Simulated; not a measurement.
# MnHO₂: spin-wave dispersion

MnHO₂ in the monoclinic space group Cm, with a = 5.659 Å, b = 2.888 Å, c = 4.752 Å and β = 107.5°. Magnons computed with LDA with a Hubbard term (U − J = 4.0 eV on Mn, a chosen value on which the result depends), from exchange couplings between the atomic moments.

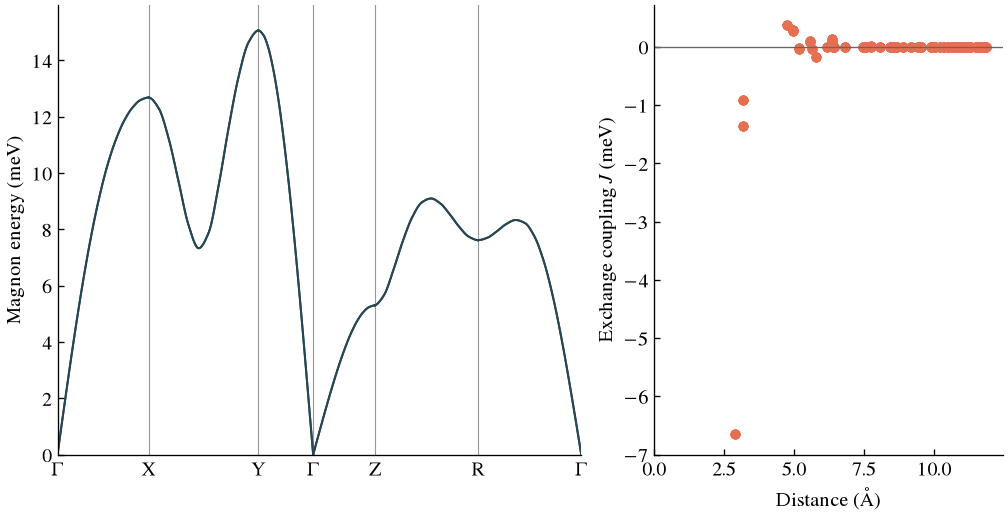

The order computed is antiferromagnetic, with moments of 3.29 μB on Mn. It is the lowest of the few orders that were tried for this material, which needn't be the order found in nature. Two branches, one for each magnetic atom of the cell and coinciding, reach up to 15.1 meV, at Y. From Γ towards X the energy starts out roughly in proportion to the wavevector, as it should in an antiferromagnet. The right-hand panel shows the strongest couplings. The largest, −6.7 meV between Mn atoms 2.89 Å apart, favours antiparallel moments. Energies are minus the sum of J e·e′ over all pairs, each counted twice, with unit vectors e. The energy of a magnon is set by couplings divided by the moment that turns. Here that is 4.0 μB an atom, more than the 3.3 μB inside the region counted as the atom: part of the spin density lies outside it. The path runs in the Brillouin zone of the magnetic cell, which is smaller than that of the crystal. The calculation knows no magnetic anisotropy, which would open a small gap at Γ.

The run says nothing on whether this crystal structure is the stable one.

Cost of the run (SCF, exchange couplings and bands, from a saved state, LDA+U, spin-polarised, MnHO2, 8 atoms, k-mesh 10×5×6, cutoff 420 eV): 22 min of wall time on 2 threads of Arm Neoverse V2, shared host. The earlier runs whose files it reads are not counted.
